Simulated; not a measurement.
**Run report: TiO$_{2}$, geometry relaxation (part 1 of 2)**

TiO$_{2}$ (P2₁/c, 12 atoms in the cell), computed with DFT, r2SCAN, plane-wave PAW, default files, scalar-relativistic, no spin polarisation.

The structure derives from an entry of the Crystallography Open Database. It belongs to a series of runs on one base structure; here: functional r2SCAN, ions relaxed at fixed cell. Figures and captions count atoms from 1; the log counts them from 0 in places.

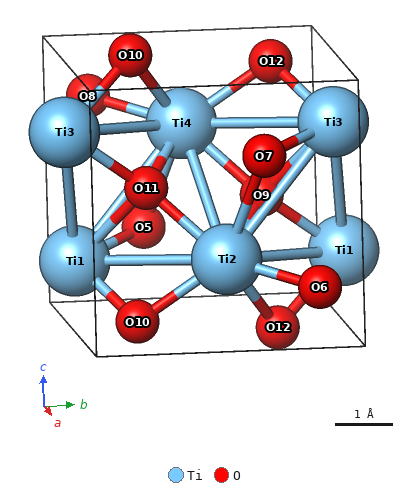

The input geometry (ball-and-stick view of the cell of the calculation, seen slightly off an axis; atoms are numbered from 1 in the order of the input).

Input file:
```yaml
crystal:
  lattice:
    - [4.589, 0.0, 0.0]
    - [0.0, 4.849, 0.0]
    - [-0.7081993865, 0.0, 4.6827502206]
  atoms:
    - { symbol: Ti, position: [0.309, 0.045, 0.218] }
    - { symbol: Ti, position: [0.691, 0.545, 0.282] }
    - { symbol: Ti, position: [0.691, 0.955, 0.782] }
    - { symbol: Ti, position: [0.309, 0.455, 0.718] }
    - { symbol: O, position: [0.056, 0.347, 0.282] }
    - { symbol: O, position: [0.944, 0.847, 0.218] }
    - { symbol: O, position: [0.944, 0.653, 0.718] }
    - { symbol: O, position: [0.056, 0.153, 0.782] }
    - { symbol: O, position: [0.425, 0.727, 0.463] }
    - { symbol: O, position: [0.575, 0.227, 0.037] }
    - { symbol: O, position: [0.575, 0.273, 0.537] }
    - { symbol: O, position: [0.425, 0.773, 0.963] }
kpoints:
  mp_grid: { grid: [6, 6, 6] }
scf:
  occupations: { method: fermi_dirac, width: 0.01 }
hamiltonian:
  xc: r2scan
  pseudopotentials: { kind: paw }
output:
  forces: true
  stress: true
  populations: true
  efg:
    quadrupole_moments_barn: { Ti: 0.247, O: -0.02558 }
    contact_densities: true
  write_density: true
  write_potential: true
  elf: true
  volumetric_format: npy
relax:
  f_tol: 0.02
  max_steps: 60
```

Run on 1 thread of Arm Neoverse V2, 24 GiB of memory available, shared host.

Launch command:
```bash
dft run input.yaml --threads 1 --pin off --max-ram 3072MiB --backend cpu --events-out ev --progress --plain --runs-dir out
```

Log:
```
Warning: output.stress: scf.convergence.dr2_threshold = 1e-7 eV (the SCF's general default) is looser than the 1.2e-9 eV advised for a printed stress (1e-10 eV for each atom of the cell: 12). What an SCF threshold leaves in a stress goes as its square root, and in the free energy as the threshold itself, and one threshold admits the most on a small cell: of the crystals measured, under no hybrid functional and no lock of the moments, on runs that ended without the residual-converged pass, on stresses that held no estimate of that error, the worst erred by over 100 MPa in a component at 1e-7 eV an atom and by under 5 at 1e-10. Every solve of this run answers to scf.convergence.dr2_threshold, and the tensor of one is reported: a single SCF on the reported geometry and on this run's grids (its basis.xc_grid and basis.ecutrho_ratio typed), with scf.convergence.dr2_threshold at 1.2e-9 eV or tighter, prints it and tightens no other solve. Else set scf.convergence.dr2_threshold to 1.2e-9 eV or tighter. The threshold is an SCF's pass mark: one that does not reach it within its budget of iterations ends unconverged, or closes short of it on a stop that the run arms, and scf.convergence.dr2_threshold's page says what that costs each kind of run
Engine: dft, aarch64-unknown-linux-gnu
Pseudopotentials: kind: paw
Pseudopotential: Ti, paw, valence charge 12, recommended cutoff 500 eV (meta_gga), Ti.paw
Pseudopotential: O, paw, valence charge 6, recommended cutoff 500 eV (meta_gga), O.paw
Functional definition: r2SCAN
  parameter k0 = 0.174
  parameter k1 = 0.065
  parameter a1 = 4.9479
  exchange = r2scan_x(k0 = k0, k1 = k1, a1 = a1)
  correlation = r2scan_c
Crystal: 12 atoms, lattice volume = 104.201 Å³
Basis set: ecut = 500 eV, 2657 PW (Γ), exchange–correlation on 144×144×144 points (64 copies of the dense FFT grid, shifted against one another)
Bands: 60, of which v1, the nominal top of the filled ones, is band 48 counted from 1 (47 counted from 0)
Symmetry: 4 space group operations
Space group: P21/c (ITA 14), of the structure as read, at distance tolerance 4.7e-5 Å
k-points: 80 of 216
Non-local potential: Ti, projectors of the file, l = 0: 3, l = 1: 2, l = 2: 3, l = 3: 1
Non-local potential: O, projectors of the file, l = 0: 2, l = 1: 2, l = 2: 1
PAW form: soft (Blöchl's): semilocal exchange-correlation on the pseudo side does not see the compensation charge
PAW frozen core: Ti, regenerated for the run's functional (the file was generated under x = pbe(κ = 0.804, μ = 0.2195149727645171), c = pbe(β = 0.06672455060314922))
PAW frozen core: O, regenerated for the run's functional (the file was generated under x = pbe(κ = 0.804, μ = 0.2195149727645171), c = pbe(β = 0.06672455060314922))
PAW one-centre angular grid: Ti, 590 points (default); XC on 160 Gauss nodes
PAW one-centre angular grid: O, 302 points (default); XC on 160 Gauss nodes
Initial density: superposition of atomic densities (neutral atoms: chi_scale 0, normalization atom), corrected by the library's trained network
Initial wavefunctions: pseudopotential atomic-orbital guess
Functional: x = r2scan, c = r2scan; τ floored in thin density (d = 2e-4 eV/Å³)
SCF iter   1: F=—  HF=-14580.017378 eV  |F-HF|=—  |Δ(HF+E_count)|=         —  Δρ=3.53e-2  dr2=1.61e0  dr2_τ=9.92e-1  ethr=1.77e-3  ⟨swp⟩=6.0  Hψ=18069  notcnv=0  defer=78
preconditioner: auto → Resta (q_TF=auto, 2.691 Å⁻¹)  ε∞=7.5  [insulator: Δε(μ)=1.998 eV  Ē_g=11.427 eV  σ=0.010 eV  W_gap=1.00  n_scr=30 (ndim 8)  ℏωp=29.1 eV  f_vac=0.000  D(μ)=0.00/eV (n_scr^D=0)  ε∞_Penn≈7.5]
SCF iter   2: F=—  HF=-14580.173349 eV  |F-HF|=—  |Δ(HF+E_count)|=   1.56e-1  Δρ=1.83e-2  dr2=2.02e-1  dr2_τ=9.12e-2  ethr=1.68e-3  ⟨swp⟩=3.2  Hψ=9589  notcnv=0  defer=516
SCF iter   3: F=—  HF=-14580.152813 eV  |F-HF|=—  |Δ(HF+E_count)|=   2.05e-2  Δρ=5.98e-3  dr2=2.70e-2  dr2_τ=1.91e-3  ethr=2.11e-4  ⟨swp⟩=2.0  Hψ=6969  notcnv=0  defer=516
SCF iter   4: F=—  HF=-14580.152676 eV  |F-HF|=—  |Δ(HF+E_count)|=   1.37e-4  Δρ=2.51e-3  dr2=4.17e-3  dr2_τ=8.45e-4  ethr=2.81e-5  ⟨swp⟩=2.0  Hψ=6367  notcnv=0  defer=516
SCF iter   5: F=—  HF=-14580.152467 eV  |F-HF|=—  |Δ(HF+E_count)|=   2.09e-4  Δρ=5.65e-4  dr2=3.08e-4  dr2_τ=3.52e-5  ethr=4.34e-6  ⟨swp⟩=2.0  Hψ=7438  notcnv=0  defer=516
SCF iter   6: F=—  HF=-14580.152484 eV  |F-HF|=—  |Δ(HF+E_count)|=   1.69e-5  Δρ=2.92e-4  dr2=1.18e-4  dr2_τ=7.68e-6  ethr=3.21e-7  ⟨swp⟩=2.0  Hψ=6744  notcnv=0  defer=516
SCF iter   7: F=-14580.152469 eV  HF=-14580.152472 eV  |F-HF|=3.68e-6  |Δ(HF+E_count)|=   1.21e-5  Δρ=6.76e-5  dr2=6.19e-6  dr2_τ=1.77e-7  ethr=1.04e-8  ⟨swp⟩=8.2  Hψ=34459  notcnv=0
SCF 1 converged in 7 iterations: F = -14580.152469 eV  dr2 = 6.19e-6
  greatest PAW one-centre occupation: 1.001 electrons in one spin orbital (limit 2), on the Ti atom at site 3 (counted from 0), in its partial waves of l = 1
relax step   1: F+E_penalty+E_count = -14580.15246866 eV  Δ(F+E_penalty+E_count) = +0.000e0 eV  max|allowed force component| = 6.263e0 eV/Å  Δτ_max = 0.0000 Å  (7 SCF iters, dr2 threshold 1.00e-5 eV, accepted)
Initial density: handed on by an earlier stage of this run
Initial wavefunctions: those handed on with the density
iter 1 solved again at ethr=6.53e-4 eV; its pass at ethr=3.10e-3 eV (dr2=6.27e-1 eV) is discarded
SCF iter   1: F=—  HF=-14582.221136 eV  |F-HF|=—  |Δ(HF+E_count)|=         —  Δρ=2.91e-2  dr2=6.39e-1  dr2_τ=7.34e0  ethr=6.53e-4  ⟨swp⟩=1.0  Hψ=17724  notcnv=0  defer=440
preconditioner: auto → Resta (q_TF=auto, 2.691 Å⁻¹)  ε∞=7.8  [insulator: Δε(μ)=2.670 eV  Ē_g=11.127 eV  σ=0.010 eV  W_gap=1.00  n_scr=30 (ndim 8)  ℏωp=29.1 eV  f_vac=0.000  D(μ)=0.00/eV (n_scr^D=0)  ε∞_Penn≈7.8]
SCF iter   2: F=—  HF=-14583.209326 eV  |F-HF|=—  |Δ(HF+E_count)|=   9.88e-1  Δρ=1.31e-2  dr2=8.45e-2  dr2_τ=2.99e-2  ethr=6.53e-4  ⟨swp⟩=2.1  Hψ=8057  notcnv=0  defer=440
SCF iter   3: F=—  HF=-14583.212012 eV  |F-HF|=—  |Δ(HF+E_count)|=   2.69e-3  Δρ=6.83e-3  dr2=2.76e-2  dr2_τ=3.34e-3  ethr=8.80e-5  ⟨swp⟩=3.0  Hψ=8425  notcnv=0  defer=486
SCF iter   4: F=—  HF=-14583.214852 eV  |F-HF|=—  |Δ(HF+E_count)|=   2.84e-3  Δρ=1.95e-3  dr2=3.00e-3  dr2_τ=6.36e-4  ethr=2.87e-5  ⟨swp⟩=2.0  Hψ=6763  notcnv=0  defer=486
SCF iter   5: F=—  HF=-14583.215089 eV  |F-HF|=—  |Δ(HF+E_count)|=   2.37e-4  Δρ=6.77e-4  dr2=2.76e-4  dr2_τ=3.19e-5  ethr=3.12e-6  ⟨swp⟩=2.0  Hψ=7304  notcnv=0  defer=486
SCF iter   6: F=—  HF=-14583.215218 eV  |F-HF|=—  |Δ(HF+E_count)|=   1.29e-4  Δρ=2.08e-4  dr2=2.74e-5  dr2_τ=4.94e-6  ethr=2.88e-7  ⟨swp⟩=2.2  Hψ=7136  notcnv=0  defer=486
SCF iter   7: F=-14583.215219 eV  HF=-14583.215219 eV  |F-HF|=1.27e-7  |Δ(HF+E_count)|=   9.43e-7  Δρ=4.54e-5  dr2=2.15e-6  dr2_τ=1.75e-7  ethr=2.85e-8  ⟨swp⟩=10.0  Hψ=39200  notcnv=0
SCF 2 converged in 7 iterations: F = -14583.215219 eV  dr2 = 2.15e-6
  greatest PAW one-centre occupation: 1.000 electrons in one spin orbital (limit 2), on the Ti atom at site 2 (counted from 0), in its partial waves of l = 1
relax step   2: F+E_penalty+E_count = -14583.21521874 eV  Δ(F+E_penalty+E_count) = -3.063e0 eV  max|allowed force component| = 2.089e0 eV/Å  Δτ_max = 0.1256 Å  (7 SCF iters, dr2 threshold 1.00e-4 eV, accepted)
SCF iter   1: F=—  HF=-14583.719836 eV  |F-HF|=—  |Δ(HF+E_count)|=         —  Δρ=1.55e-2  dr2=1.83e-1  dr2_τ=3.08e0  ethr=2.87e-3  ⟨swp⟩=4.0  Hψ=10409  notcnv=0  defer=488
preconditioner: auto → Resta (q_TF=auto, 2.691 Å⁻¹)  ε∞=7.9  [insulator: Δε(μ)=2.705 eV  Ē_g=11.092 eV  σ=0.010 eV  W_gap=1.00  n_scr=30 (ndim 8)  ℏωp=29.1 eV  f_vac=0.000  D(μ)=0.00/eV (n_scr^D=0)  ε∞_Penn≈7.9]
SCF iter   2: F=—  HF=-14584.001948 eV  |F-HF|=—  |Δ(HF+E_count)|=   2.82e-1  Δρ=8.15e-3  dr2=5.53e-2  dr2_τ=3.77e-3  ethr=1.91e-4  ⟨swp⟩=2.0  Hψ=8537  notcnv=0  defer=503
SCF iter   3: F=—  HF=-14583.993737 eV  |F-HF|=—  |Δ(HF+E_count)|=   8.21e-3  Δρ=3.25e-3  dr2=7.87e-3  dr2_τ=1.47e-3  ethr=5.76e-5  ⟨swp⟩=2.2  Hψ=7341  notcnv=0  defer=503
SCF iter   4: F=—  HF=-14583.994026 eV  |F-HF|=—  |Δ(HF+E_count)|=   2.89e-4  Δρ=1.40e-3  dr2=1.36e-3  dr2_τ=1.53e-4  ethr=8.20e-6  ⟨swp⟩=2.0  Hψ=7086  notcnv=0  defer=503
SCF iter   5: F=—  HF=-14583.994214 eV  |F-HF|=—  |Δ(HF+E_count)|=   1.89e-4  Δρ=6.72e-4  dr2=2.46e-4  dr2_τ=2.66e-5  ethr=1.42e-6  ⟨swp⟩=2.0  Hψ=6709  notcnv=0  defer=503
SCF iter   6: F=—  HF=-14583.994326 eV  |F-HF|=—  |Δ(HF+E_count)|=   1.11e-4  Δρ=2.25e-4  dr2=3.30e-5  dr2_τ=4.95e-6  ethr=2.56e-7  ⟨swp⟩=2.0  Hψ=6872  notcnv=0  defer=503
SCF iter   7: F=-14583.994325 eV  HF=-14583.994324 eV  |F-HF|=6.91e-7  |Δ(HF+E_count)|=   1.62e-6  Δρ=5.46e-5  dr2=1.79e-6  dr2_τ=2.12e-7  ethr=3.44e-8  ⟨swp⟩=10.0  Hψ=38417  notcnv=0
SCF 3 converged in 7 iterations: F = -14583.994325 eV  dr2 = 1.79e-6
relax step   3: F+E_penalty+E_count = -14583.99432472 eV  Δ(F+E_penalty+E_count) = -7.791e-1 eV  max|allowed force component| = 4.473e-1 eV/Å  Δτ_max = 0.0924 Å  (7 SCF iters, dr2 threshold 1.00e-4 eV, accepted)
SCF iter   1: F=—  HF=-14584.016027 eV  |F-HF|=—  |Δ(HF+E_count)|=         —  Δρ=4.69e-3  dr2=1.46e-2  dr2_τ=4.45e-1  ethr=2.99e-4  ⟨swp⟩=4.0  Hψ=10619  notcnv=0  defer=502
preconditioner: auto → Resta (q_TF=auto, 2.691 Å⁻¹)  ε∞=4.4  [insulator: Δε(μ)=2.751 eV  Ē_g=18.437 eV  σ=0.010 eV  W_gap=1.00  n_scr=30 (ndim 8)  ℏωp=34.1 eV  f_vac=0.000  D(μ)=0.00/eV (n_scr^D=0)  ε∞_Penn≈4.4]
SCF iter   2: F=—  HF=-14584.029615 eV  |F-HF|=—  |Δ(HF+E_count)|=   1.36e-2  Δρ=2.76e-3  dr2=5.85e-3  dr2_τ=3.48e-4  ethr=1.52e-5  ⟨swp⟩=2.1  Hψ=8570  notcnv=0  defer=494
SCF iter   3: F=—  HF=-14584.028771 eV  |F-HF|=—  |Δ(HF+E_count)|=   8.44e-4  Δρ=9.59e-4  dr2=4.18e-4  dr2_τ=1.22e-4  ethr=6.09e-6  ⟨swp⟩=2.0  Hψ=7345  notcnv=0  defer=494
SCF iter   4: F=—  HF=-14584.028972 eV  |F-HF|=—  |Δ(HF+E_count)|=   2.01e-4  Δρ=4.84e-4  dr2=9.95e-5  dr2_τ=1.71e-5  ethr=4.35e-7  ⟨swp⟩=2.0  Hψ=6456  notcnv=0  defer=494
SCF iter   5: F=—  HF=-14584.029021 eV  |F-HF|=—  |Δ(HF+E_count)|=   4.93e-5  Δρ=3.00e-4  dr2=4.33e-5  dr2_τ=6.92e-6  ethr=1.04e-7  ⟨swp⟩=2.0  Hψ=6226  notcnv=0  defer=494
SCF iter   6: F=-14584.029042 eV  HF=-14584.029043 eV  |F-HF|=9.98e-7  |Δ(HF+E_count)|=   2.21e-5  Δρ=4.44e-5  dr2=1.50e-6  dr2_τ=2.02e-7  ethr=1.30e-8  ⟨swp⟩=8.0  Hψ=34523  notcnv=0
SCF 4 converged in 6 iterations: F = -14584.029042 eV  dr2 = 1.50e-6
relax step   4: F+E_penalty+E_count = -14584.02904197 eV  Δ(F+E_penalty+E_count) = -3.472e-2 eV  max|allowed force component| = 3.067e-2 eV/Å  Δτ_max = 0.0396 Å  (6 SCF iters, dr2 threshold 1.25e-5 eV, accepted)
SCF iter   1: F=—  HF=-14584.028867 eV  |F-HF|=—  |Δ(HF+E_count)|=         —  Δρ=6.72e-4  dr2=2.92e-4  dr2_τ=6.62e-3  ethr=2.08e-6  ⟨swp⟩=2.4  Hψ=10231  notcnv=0  defer=494
preconditioner: auto → Resta (q_TF=auto, 2.691 Å⁻¹)  ε∞=4.4  [insulator: Δε(μ)=2.766 eV  Ē_g=18.441 eV  σ=0.010 eV  W_gap=1.00  n_scr=30 (ndim 8)  ℏωp=34.1 eV  f_vac=0.000  D(μ)=0.00/eV (n_scr^D=0)  ε∞_Penn≈4.4]
SCF iter   2: F=—  HF=-14584.029572 eV  |F-HF|=—  |Δ(HF+E_count)|=   7.05e-4  Δρ=3.75e-4  dr2=9.67e-5  dr2_τ=6.56e-6  ethr=3.04e-7  ⟨swp⟩=2.0  Hψ=9069  notcnv=0  defer=494
SCF iter   3: F=—  HF=-14584.029562 eV  |F-HF|=—  |Δ(HF+E_count)|=   1.09e-5  Δρ=1.46e-4  dr2=1.63e-5  dr2_τ=3.20e-6  ethr=1.01e-7  ⟨swp⟩=2.0  Hψ=6779  notcnv=0  defer=494
SCF iter   4: F=—  HF=-14584.029562 eV  |F-HF|=—  |Δ(HF+E_count)|=   2.19e-7  Δρ=6.06e-5  dr2=1.64e-6  dr2_τ=3.34e-7  ethr=1.70e-8  ⟨swp⟩=2.0  Hψ=6571  notcnv=0  defer=494
SCF iter   5: F=—  HF=-14584.029562 eV  |F-HF|=—  |Δ(HF+E_count)|=   6.46e-7  Δρ=3.09e-5  dr2=3.88e-7  dr2_τ=5.75e-8  ethr=1.71e-9  ⟨swp⟩=2.0  Hψ=6235  notcnv=0  defer=494
SCF iter   6: F=—  HF=-14584.029563 eV  |F-HF|=—  |Δ(HF+E_count)|=   2.99e-7  Δρ=1.67e-5  dr2=2.56e-7  dr2_τ=3.14e-8  ethr=1.04e-10  ⟨swp⟩=9.0  Hψ=29519  notcnv=0
SCF iter   7: F=-14584.029563 eV  HF=-14584.029563 eV  |F-HF|=3.37e-10  |Δ(HF+E_count)|=   4.76e-8  Δρ=2.77e-6  dr2=3.48e-9  dr2_τ=3.86e-10  ethr=1.04e-10  ⟨swp⟩=6.2  Hψ=28567  notcnv=0
SCF 5 converged in 7 iterations: F = -14584.029563 eV  dr2 = 3.48e-9
relax step   5: F+E_penalty+E_count = -14584.02956264 eV  Δ(F+E_penalty+E_count) = -5.207e-4 eV  max|allowed force component| = 7.980e-3 eV/Å  Δτ_max = 0.0041 Å  (7 SCF iters, accepted)
NSCF: frozen V_eff on 80 k-points
the band table was solved once a step of the walk had ended and its energy, with any forces and stress, was formed, with the checks that follow a solve (21653 applications of the Hamiltonian). They found nothing against the state; the energy, forces and stress were not computed again (output.eigenvalues in the input reference)
iter 1 solved again at ethr=3.62e-12 eV; its pass at ethr=3.10e-3 eV (dr2=3.48e-9 eV) is discarded
SCF iter   1: F=—  HF=-14584.029563 eV  |F-HF|=—  |Δ(HF+E_count)|=         —  Δρ=2.77e-6  dr2=3.48e-9  dr2_τ=3.86e-10  ethr=3.62e-12  ⟨swp⟩=1.0  Hψ=13359  notcnv=0
preconditioner: auto → Resta (q_TF=auto, 2.691 Å⁻¹)  ε∞=4.4  [insulator: Δε(μ)=2.766 eV  Ē_g=18.437 eV  σ=0.010 eV  W_gap=1.00  n_scr=30 (ndim 8)  ℏωp=34.1 eV  f_vac=0.000  D(μ)=0.00/eV (n_scr^D=0)  ε∞_Penn≈4.4]
SCF iter   2: F=-14584.029563 eV  HF=-14584.029563 eV  |F-HF|=3.07e-10  |Δ(HF+E_count)|=  7.89e-10  Δρ=1.52e-6  dr2=1.06e-9  dr2_τ=1.39e-10  ethr=3.62e-12  ⟨swp⟩=9.0  Hψ=25399  notcnv=0
SCF 6 converged in 2 iterations: F = -14584.029563 eV  dr2 = 1.06e-9
```

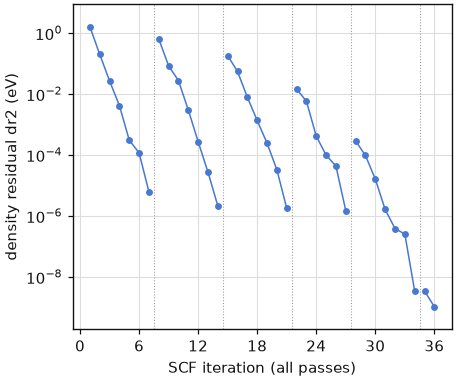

Convergence of the self-consistent field: density residual dr2 against the SCF iteration. Dotted lines part the SCF passes that the log prints in full.

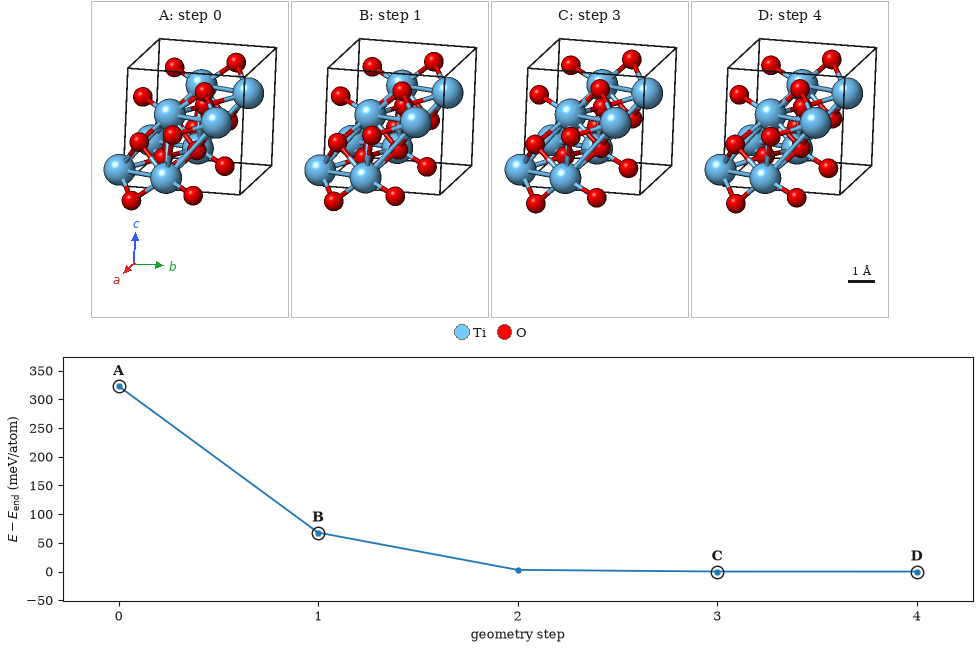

Frames of the relaxation (ball-and-stick view of the cell of the calculation, repeated 2 × 1 × 1, seen slightly off an axis) above the curves, on which the letters mark them (the first geometry is step 0 here and step 1 in the log).

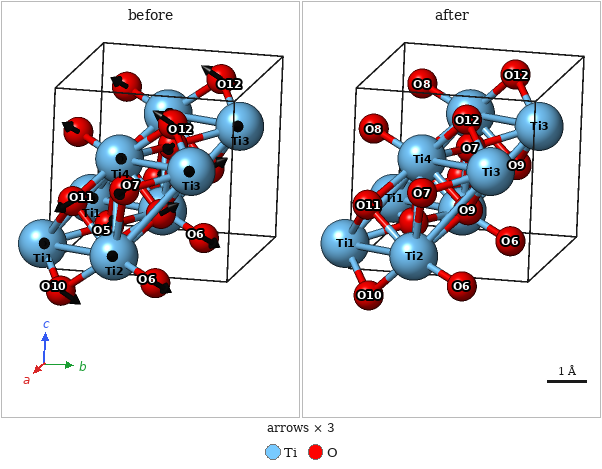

Before (left) and after (right) the relaxation, at one scale (ball-and-stick view of the cell of the calculation, repeated 2 × 1 × 1, seen slightly off an axis). The black arrows give the displacements, magnified 3 times. The energy falls by 323 meV per atom in 4 geometry steps. The largest force component goes from 6.3 to 0.008 eV/Å. The largest moves, 0.22 Å, are those of O9, O10, O11 and O12. Largest moves by element: O 0.22 Å, Ti 0.14 Å. The cell doesn't change. Among the contacts that change: Ti1–O8 2.274 → 2.035 Å, Ti1–O10 1.821 → 2.025 Å, Ti1–Ti3 3.000 → 3.186 Å, Ti1–Ti2 2.981 → 3.149 Å. Among the angles that change: Ti3–O8–Ti4 157.5° → 144.9°, Ti2–O12–Ti4 95.1° → 106.8°, Ti1–O12–Ti4 147.1° → 138.0°. The space group stays P2_1/c (No. 14). (Atoms are counted from 1 in the order of the input.)

```
NSCF: frozen V_eff on 80 k-points
the band table was solved once a step of the walk had ended and its energy, with any forces and stress, was formed, with the checks that follow a solve (17345 applications of the Hamiltonian). They found nothing against the state; the energy, forces and stress were not computed again (output.eigenvalues in the input reference)
SCF converged after 2 iterations
Free energy (F): -14584.029563 eV
Harris-Foulkes:  -14584.029563 eV  (|F-HF|=3.07e-10)
Internal energy: -14584.029563 eV  (E = F + TS)
E sigma→0 (E₀):  -14584.029563 eV
Fermi energy:    13.126925 eV
--- Per-component energies (eV) ---
  E_band       = -589.771692
  E_kinetic    = 2534.222259
  E_local      = -5148.453283  (includes V_loc(G=0)·N_el)
  E_nonlocal   = 387.969941
  E_hartree    = 1973.296519
  E_xc         = -974.334596
  E_vxc        = -1397.186561  (∫ρ·V_xc dr)
  E_paw        = -5499.918253  (= ΣΔE_a)
  E_vpaw       = -1003.249275  (= ΣTr[D̂ρ^β])
  E_aug_tail   = 0.008374  (compensation charges beyond the density's cutoff)
  E_vtau       = 90.323508  (kinetic-family band-sum trace: ∫τ·v_τ [+ j·A + Jᵃ·Aᵃ] dr)
  E_ewald      = -7855.551167
  E_core_change = -1.269356  (= ΣΔE_core)
  E_smearing   = -0.000000  (= −TS)
  E_closure    = -0.000000  (closes the sum)
  Σ components = -14584.029563   (vs F -14584.029563, Δ=0.00e0)
--- Forces (eV/Å), atoms counted from 1 ---
  atom   1  Ti     0.00431453    -0.00332448    -0.00739695
  atom   2  Ti    -0.00431453    -0.00332448     0.00739695
  atom   3  Ti    -0.00431453     0.00332448     0.00739695
  atom   4  Ti     0.00431453     0.00332448    -0.00739695
  atom   5  O      0.00630504    -0.00110527     0.00187280
  atom   6  O     -0.00630504    -0.00110527    -0.00187280
  atom   7  O     -0.00630504     0.00110527    -0.00187280
  atom   8  O      0.00630504     0.00110527     0.00187280
  atom   9  O     -0.00799012     0.00330412    -0.00661272
  atom  10  O      0.00799012     0.00330412     0.00661272
  atom  11  O      0.00799012    -0.00330412     0.00661272
  atom  12  O     -0.00799012    -0.00330412    -0.00661272
  max |Σ_I F_I| component: 1.73e-18 eV/Å
--- Stress (GPa, compression-positive) ---
       23.566494      -0.000000       0.666787
       -0.000000      22.695141      -0.000000
        0.666783      -0.000000      23.461981
  P = ⅓ Tr σ = 23.2412 GPa (232.412 kbar)
```

Run time: the run behind this (12 atoms in its input) needed 6.6 min on one thread of Arm Neoverse V2. The machine was shared, and the program was a development build.
